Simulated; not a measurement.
Geometry relaxation, with input and output: Ir (part 1 of 2)

Ir (slab, 4 atoms in the cell), computed with DFT PBE+D3(BJ), scalar-relativistic, plane waves, PAW, no spin polarisation.

The structure derives from an entry of the Crystallography Open Database. The input holds or restrains some coordinates. Forces given for the steps count only the free coordinates. Figures and captions count atoms from 1; the log counts them from 0 in places.

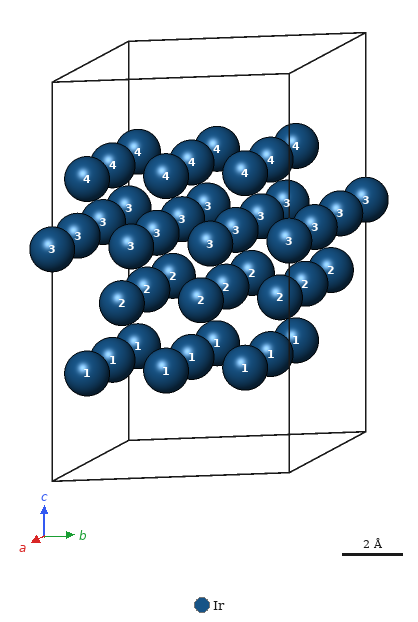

Figure 1. The starting structure (spheres-only view of the 3 × 3 repeat of the cell, with the vacuum cut short, seen slightly off an axis; atoms are numbered from 1 in the order of the input). An atom can appear more than once, as a periodic image.

Input file
```yaml
crystal:
  lattice:
    - [2.7156766569, 0.0, 0.0]
    - [-1.3578383284, 2.3518449733, 0.0]
    - [0.0, 0.0, 23.6520221157]
  atoms:
    - { symbol: Ir, position: [0.6666666667, 0.3333333333, 0.3593773064] }
    - { symbol: Ir, position: [0.3333333333, 0.6666666667, 0.4531257688] }
    - { symbol: Ir, position: [0.0, 0.0, 0.5468742312] }
    - { symbol: Ir, position: [0.6666666667, 0.3333333333, 0.6406226936] }
basis:
  ecutwfc: 420
kpoints:
  mp_grid: { grid: [12, 12, 1] }
hamiltonian:
  xc: pbe
  dispersion: d3bj
scf:
  occupations: { method: gaussian, width: 0.1 }
output:
  forces: true
  eigenvalues: true
  write_density: true
  write_potential: true
  elf: true
  volumetric_format: npy
relax:
  adjacent_minimum: "off"
  f_tol: 0.03
  max_steps: 70
  constraints: [{ sites: [0, 1] }]
efield:
  axis: 3
  dipole_correction: true
```

Command:
```bash
dft run input.yaml --threads 1 --pin off --max-ram 2560MiB --backend cpu --events-out ev --progress --plain --runs-dir out
```

Output
```
Engine: dft, x86_64-unknown-linux-gnu
Pseudopotentials: kind: paw
Pseudopotential: Ir, paw, valence charge 17, recommended cutoff 420 eV (normal), Ir.paw
Functional definition: PBE
  parameter kappa = 0.804
  parameter beta = 0.06672455060314922
  exchange = pbe_x(kappa = kappa, mu = beta*pi^2/3)
  correlation = pbe_c(beta = beta)
Crystal: 4 atoms, lattice volume = 151.062 Å³
Basis set: ecut = 420 eV, 2989 PW (Γ), exchange–correlation on 40×40×320 points (8 copies of the dense FFT grid, shifted against one another)
Bands: 41, of which v1, the nominal top of the filled ones, is band 34 counted from 1 (33 counted from 0)
Symmetry: 6 space group operations
k-points: 19 of 144 (time reversal used)
Non-local potential: Ir, projectors of the file, l = 0: 3, l = 1: 2, l = 2: 2, l = 3: 1
PAW form: soft (Blöchl's): semilocal exchange-correlation on the pseudo side does not see the compensation charge
PAW one-centre angular grid: Ir, 590 points (default); XC on 64 Gauss nodes
Initial density: superposition of atomic densities (neutral atoms: chi_scale 0, normalization atom), corrected by the library's trained network
Initial wavefunctions: pseudopotential atomic-orbital guess
Functional: x = pbe(κ = 0.804, μ = 0.2195149727645171), c = pbe(β = 0.06672455060314922)
SCF iter   1: F=—  HF=-47741.634301 eV  |F-HF|=—  |Δ(HF+E_count)|=         —  Δρ=6.47e-3  dr2=3.29e-1  ethr=1.77e-3  p=0.000 e·Å  D=2.87e-13 V/Å  ΔV_dip=-0.00 eV  dr2_dipole=3.24e-6  V_vac-E_F(+/−)=5.16/5.16 eV  ⟨swp⟩=7.7  Hψ=3551  notcnv=0  defer=2
efield: sawtooth ramp at fractional position 0.9500 (placed from the atoms, in the widest stretch of the axis that holds none; the zero of the levels goes with the place), width 0.1000; the density the first Hamiltonian is built on has a dipole p = 0.000 e·Å; the dipole correction subtracts the counter field D = 2.87e-13 V/Å, which shifts the + side's vacuum level by -0.00 eV against the − side's; the planar-averaged density in the ramp window peaks in size at 3.7e-5 e/Å³
preconditioner: auto → LDOS  [metal: Δε(μ)=0.060 eV  Ē_g=6.268 eV  σ=0.100 eV  W_gap=0.33  n_scr=16 (ndim 8)  ℏωp=18.1 eV  f_vac=0.564  D(μ)=4.52/eV (n_scr^D=16)  β→1.0]
SCF iter   2: F=—  HF=-47741.633732 eV  |F-HF|=—  |Δ(HF+E_count)|=   5.69e-4  Δρ=2.79e-3  dr2=2.33e-2  ethr=4.84e-4  p=0.000 e·Å  D=3.60e-5 V/Å  ΔV_dip=-0.00 eV  dr2_dipole=3.34e-6  V_vac-E_F(+/−)=5.40/5.41 eV  ⟨swp⟩=1.5  Hψ=948  notcnv=0  defer=8
SCF iter   3: F=—  HF=-47741.630842 eV  |F-HF|=—  |Δ(HF+E_count)|=   2.89e-3  Δρ=9.64e-4  dr2=2.56e-3  ethr=3.43e-5  p=0.000 e·Å  D=1.22e-5 V/Å  ΔV_dip=-0.00 eV  dr2_dipole=5.99e-7  V_vac-E_F(+/−)=5.44/5.44 eV  ⟨swp⟩=2.0  Hψ=1075  notcnv=0  defer=8
SCF iter   4: F=—  HF=-47741.630703 eV  |F-HF|=—  |Δ(HF+E_count)|=   1.39e-4  Δρ=1.69e-4  dr2=5.86e-5  ethr=3.76e-6  p=0.000 e·Å  D=1.06e-5 V/Å  ΔV_dip=-0.00 eV  dr2_dipole=5.93e-8  V_vac-E_F(+/−)=5.44/5.45 eV  ⟨swp⟩=1.5  Hψ=905  notcnv=0  defer=8
iter 5 did not close the SCF: its close was put off for the readings that it lacked (scf_convergence_deferred on its scf_iter line)
SCF iter   5: F=-47741.630718 eV  HF=-47741.630720 eV  |F-HF|=2.22e-6  |Δ(HF+E_count)|=   1.74e-5  Δρ=4.35e-5  dr2=4.97e-6  ethr=8.61e-8  p=0.000 e·Å  D=3.78e-6 V/Å  ΔV_dip=-0.00 eV  dr2_dipole=8.65e-10  V_vac-E_F(+/−)=5.45/5.45 eV  ⟨swp⟩=2.4  Hψ=1467  notcnv=0  defer=8
SCF iter   6: F=-47741.630718 eV  HF=-47741.630721 eV  |F-HF|=3.24e-6  |Δ(HF+E_count)|=   1.18e-6  Δρ=3.03e-5  dr2=3.75e-6  ethr=7.30e-9  p=-0.000 e·Å  D=-2.20e-7 V/Å  ΔV_dip=0.00 eV  dr2_dipole=1.19e-10  V_vac-E_F(+/−)=5.45/5.45 eV  ⟨swp⟩=16.6  Hψ=8082  notcnv=0
SCF 1 converged in 6 iterations: F = -47741.630718 eV  dr2 = 3.75e-6
  greatest PAW one-centre occupation: 1.000 electrons in one spin orbital (limit 2), on the Ir atom at site 1 (counted from 0), in its partial waves of l = 0
relax step   1: F+E_penalty+E_count = -47741.63071813 eV  Δ(F+E_penalty+E_count) = +0.000e0 eV  max|allowed force component| = 3.408e-1 eV/Å  Δτ_max = 0.0000 Å  (6 SCF iters, dr2 threshold 2.25e-5 eV, accepted)
Initial density: handed on by an earlier stage of this run
Initial wavefunctions: those handed on with the density
iter 1 solved again at ethr=1.38e-3 eV; its pass at ethr=3.10e-3 eV (dr2=9.38e-1 eV) is discarded
SCF iter   1: F=—  HF=-47741.629469 eV  |F-HF|=—  |Δ(HF+E_count)|=         —  Δρ=9.18e-3  dr2=8.53e-1  ethr=1.38e-3  p=-0.000 e·Å  D=-4.20e-7 V/Å  ΔV_dip=0.00 eV  dr2_dipole=3.65e-1  V_vac-E_F(+/−)=5.43/5.43 eV  ⟨swp⟩=1.2  Hψ=2972  notcnv=0  defer=7
efield: sawtooth ramp at fractional position 0.9500 (handed on by an earlier solve), width 0.1000; the density the first Hamiltonian is built on has a dipole p = -0.000 e·Å; the dipole correction subtracts the counter field D = -4.20e-7 V/Å, which shifts the + side's vacuum level by +0.00 eV against the − side's; the planar-averaged density in the ramp window peaks in size at 2.7e-6 e/Å³
preconditioner: auto → LDOS  [metal: Δε(μ)=0.071 eV  Ē_g=6.439 eV  σ=0.100 eV  W_gap=0.37  n_scr=16 (ndim 8)  ℏωp=18.1 eV  f_vac=0.573  D(μ)=4.27/eV (n_scr^D=16)  β→1.0]
SCF iter   2: F=—  HF=-47741.617915 eV  |F-HF|=—  |Δ(HF+E_count)|=   1.16e-2  Δρ=3.22e-3  dr2=3.80e-2  ethr=1.25e-3  p=0.007 e·Å  D=8.46e-3 V/Å  ΔV_dip=-0.20 eV  dr2_dipole=4.87e-3  V_vac-E_F(+/−)=5.28/5.48 eV  ⟨swp⟩=2.0  Hψ=1052  notcnv=0  defer=7
SCF iter   3: F=—  HF=-47741.612759 eV  |F-HF|=—  |Δ(HF+E_count)|=   5.16e-3  Δρ=1.82e-3  dr2=1.61e-2  ethr=5.59e-5  p=0.000 e·Å  D=3.08e-4 V/Å  ΔV_dip=-0.01 eV  dr2_dipole=8.52e-4  V_vac-E_F(+/−)=5.42/5.43 eV  ⟨swp⟩=2.6  Hψ=1443  notcnv=0  defer=10
SCF iter   4: F=—  HF=-47741.609361 eV  |F-HF|=—  |Δ(HF+E_count)|=   3.40e-3  Δρ=2.62e-4  dr2=1.42e-4  ethr=2.36e-5  p=0.002 e·Å  D=2.72e-3 V/Å  ΔV_dip=-0.06 eV  dr2_dipole=1.14e-5  V_vac-E_F(+/−)=5.38/5.44 eV  ⟨swp⟩=2.2  Hψ=1137  notcnv=0  defer=10
SCF iter   5: F=—  HF=-47741.609359 eV  |F-HF|=—  |Δ(HF+E_count)|=   2.53e-6  Δρ=1.14e-4  dr2=5.23e-5  ethr=2.09e-7  p=0.002 e·Å  D=2.36e-3 V/Å  ΔV_dip=-0.06 eV  dr2_dipole=1.52e-6  V_vac-E_F(+/−)=5.39/5.44 eV  ⟨swp⟩=3.0  Hψ=1540  notcnv=0  defer=13
iter 6 did not close the SCF: its close was put off until two iterations running show no level that it waits for move by more than its bar (scf_convergence_deferred on its scf_iter line)
SCF iter   6: F=-47741.609355 eV  HF=-47741.609356 eV  |F-HF|=8.93e-8  |Δ(HF+E_count)|=   3.16e-6  Δρ=3.83e-5  dr2=4.41e-6  ethr=1.07e-8  p=0.002 e·Å  D=2.14e-3 V/Å  ΔV_dip=-0.05 eV  dr2_dipole=2.57e-7  V_vac-E_F(+/−)=5.39/5.44 eV  ⟨swp⟩=18.6  Hψ=8436  notcnv=0
SCF iter   7: F=-47741.609358 eV  HF=-47741.609357 eV  |F-HF|=6.59e-7  |Δ(HF+E_count)|=   1.85e-6  Δρ=1.46e-5  dr2=3.73e-7  ethr=6.49e-9  p=0.002 e·Å  D=2.05e-3 V/Å  ΔV_dip=-0.05 eV  dr2_dipole=1.15e-8  V_vac-E_F(+/−)=5.39/5.44 eV  ⟨swp⟩=12.4  Hψ=7173  notcnv=0
SCF 2 converged in 7 iterations: F = -47741.609358 eV  dr2 = 3.73e-7
  greatest PAW one-centre occupation: 1.000 electrons in one spin orbital (limit 2), on the Ir atom at site 2 (counted from 0), in its partial waves of l = 0
relax step   2: F+E_penalty+E_count = -47741.60935805 eV  Δ(F+E_penalty+E_count) = +2.136e-2 eV  max|allowed force component| = 7.030e-1 eV/Å  Δτ_max = 0.1544 Å  (7 SCF iters, dr2 threshold 7.26e-6 eV, rejected (line search))
iter 1 solved again at ethr=4.81e-4 eV; its pass at ethr=3.10e-3 eV (dr2=3.27e-1 eV) is discarded
SCF iter   1: F=—  HF=-47741.649361 eV  |F-HF|=—  |Δ(HF+E_count)|=         —  Δρ=5.78e-3  dr2=3.64e-1  ethr=4.81e-4  p=0.002 e·Å  D=2.05e-3 V/Å  ΔV_dip=-0.05 eV  dr2_dipole=1.58e-1  V_vac-E_F(+/−)=5.41/5.46 eV  ⟨swp⟩=1.9  Hψ=2814  notcnv=0  defer=15
efield: sawtooth ramp at fractional position 0.9500 (handed on by an earlier solve), width 0.1000; the density the first Hamiltonian is built on has a dipole p = 0.002 e·Å; the dipole correction subtracts the counter field D = 2.05e-3 V/Å, which shifts the + side's vacuum level by -0.05 eV against the − side's; the planar-averaged density in the ramp window peaks in size at 1.4e-6 e/Å³
eigensolver tolerance schedule calibrated: the retry pair's looser diagonalisation under-reported the residual by θ = 0.10 (0.12/decade); ethr = c·dr2/N_el runs at the constant in force after the calibration composes with the one it found (an armed cap, an earlier calibration), c = 6.5e-2
preconditioner: auto → LDOS  [metal: Δε(μ)=0.069 eV  Ē_g=6.327 eV  σ=0.100 eV  W_gap=0.38  n_scr=16 (ndim 8)  ℏωp=18.1 eV  f_vac=0.565  D(μ)=4.53/eV (n_scr^D=16)  β→1.0]
SCF iter   2: F=—  HF=-47741.643717 eV  |F-HF|=—  |Δ(HF+E_count)|=   5.64e-3  Δρ=2.13e-3  dr2=1.30e-2  ethr=3.46e-4  p=-0.002 e·Å  D=-2.05e-3 V/Å  ΔV_dip=0.05 eV  dr2_dipole=3.36e-5  V_vac-E_F(+/−)=5.49/5.44 eV  ⟨swp⟩=2.0  Hψ=1108  notcnv=0  defer=15
SCF iter   3: F=—  HF=-47741.644258 eV  |F-HF|=—  |Δ(HF+E_count)|=   5.41e-4  Δρ=1.82e-3  dr2=1.52e-2  ethr=1.24e-5  p=0.002 e·Å  D=2.16e-3 V/Å  ΔV_dip=-0.05 eV  dr2_dipole=1.61e-8  V_vac-E_F(+/−)=5.40/5.45 eV  ⟨swp⟩=3.1  Hψ=1785  notcnv=0  defer=15
SCF iter   4: F=—  HF=-47741.640996 eV  |F-HF|=—  |Δ(HF+E_count)|=   3.26e-3  Δρ=2.47e-4  dr2=1.86e-4  ethr=1.24e-5  p=0.000 e·Å  D=3.32e-4 V/Å  ΔV_dip=-0.01 eV  dr2_dipole=4.14e-7  V_vac-E_F(+/−)=5.44/5.44 eV  ⟨swp⟩=2.1  Hψ=1196  notcnv=0  defer=15
SCF iter   5: F=—  HF=-47741.640950 eV  |F-HF|=—  |Δ(HF+E_count)|=   4.63e-5  Δρ=7.64e-5  dr2=2.84e-5  ethr=1.77e-7  p=0.000 e·Å  D=4.90e-4 V/Å  ΔV_dip=-0.01 eV  dr2_dipole=2.57e-6  V_vac-E_F(+/−)=5.43/5.44 eV  ⟨swp⟩=3.0  Hψ=1595  notcnv=0  defer=15
SCF iter   6: F=—  HF=-47741.640964 eV  |F-HF|=—  |Δ(HF+E_count)|=   1.42e-5  Δρ=2.47e-5  dr2=2.30e-6  ethr=2.70e-8  p=0.001 e·Å  D=6.03e-4 V/Å  ΔV_dip=-0.01 eV  dr2_dipole=2.47e-7  V_vac-E_F(+/−)=5.43/5.44 eV  ⟨swp⟩=2.0  Hψ=1147  notcnv=0  defer=15
SCF iter   7: F=—  HF=-47741.640966 eV  |F-HF|=—  |Δ(HF+E_count)|=   1.12e-6  Δρ=9.38e-6  dr2=2.46e-7  ethr=2.19e-9  p=0.001 e·Å  D=6.60e-4 V/Å  ΔV_dip=-0.02 eV  dr2_dipole=2.17e-8  V_vac-E_F(+/−)=5.43/5.44 eV  ⟨swp⟩=3.1  Hψ=1403  notcnv=0  defer=15
SCF iter   8: F=-47741.640966 eV  HF=-47741.640966 eV  |F-HF|=2.32e-8  |Δ(HF+E_count)|=   2.55e-7  Δρ=3.04e-6  dr2=3.60e-8  ethr=9.51e-11  p=0.001 e·Å  D=7.04e-4 V/Å  ΔV_dip=-0.02 eV  dr2_dipole=1.58e-8  V_vac-E_F(+/−)=5.43/5.45 eV  ⟨swp⟩=18.2  Hψ=6760  notcnv=0
SCF 3 converged in 8 iterations: F = -47741.640966 eV  dr2 = 3.60e-8
relax step   3: F+E_penalty+E_count = -47741.64096579 eV  Δ(F+E_penalty+E_count) = -1.025e-2 eV  max|allowed force component| = 2.161e-2 eV/Å  Δτ_max = 0.0609 Å  (8 SCF iters, accepted)
```

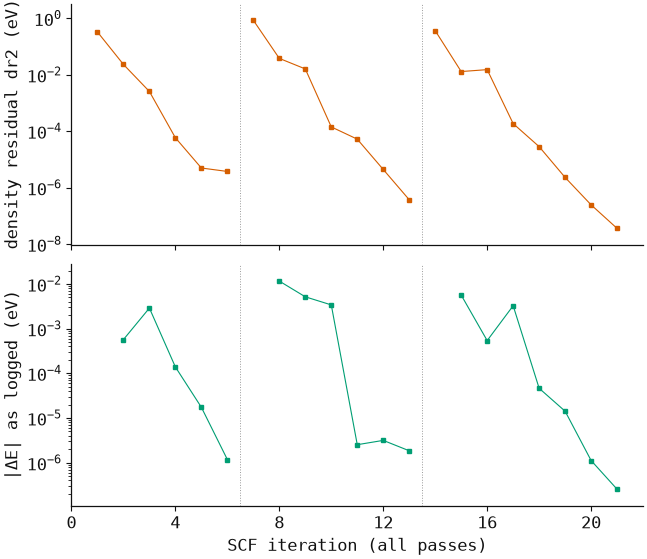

Figure 2. Convergence of the self-consistent field: density residual dr2 and size of the energy change against the SCF iteration. The dotted lines part the SCF passes of the relaxation: geometry steps, rejected trials and re-solves on a re-selected basis. The passes take 6, 7 and 8 iterations.

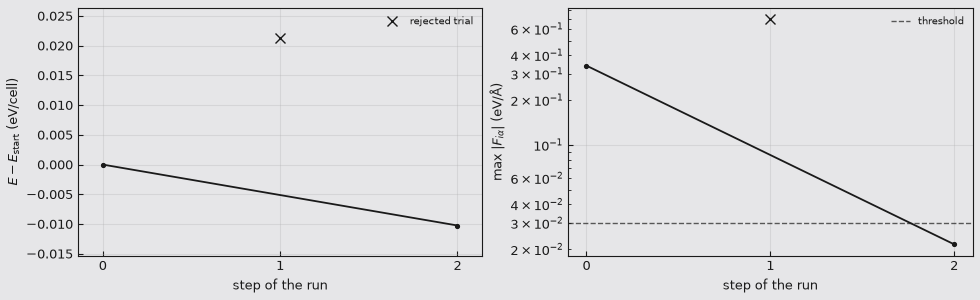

Figure 3. Progress of the restrained relaxation, step by step (the first geometry is step 0 here and step 1 in the log).

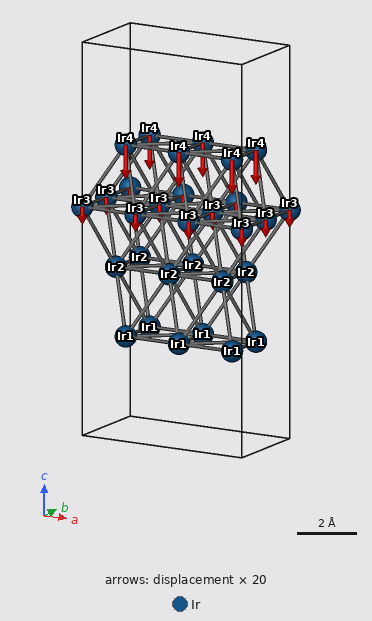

Figure 4. The starting structure with the displacements as red arrows, magnified 20 times (ball-and-stick view of the 3 × 2 repeat of the cell, with the vacuum cut short, seen slightly off an axis). After 2 geometry steps the energy has fallen by 10.2 meV per cell of the calculation. The largest force component goes from 0.34 to 0.022 eV/Å. The line search rejected the trial step at point 1 (counted from 0) and went back. The largest move is that of Ir4, 0.061 Å. The cell doesn't change. Distances before and after: Ir2–Ir3 2.716 → 2.690 Å. (Atoms are counted from 1 in the order of the input.)

Cost: the PBE+D3(BJ) relaxation behind this (4 atoms in its input) needed 89 s (wall time) on one thread of AMD EPYC (Zen 3), with a peak memory of 0.43 GiB. The host was shared, so the time is rough. The program was a development build.
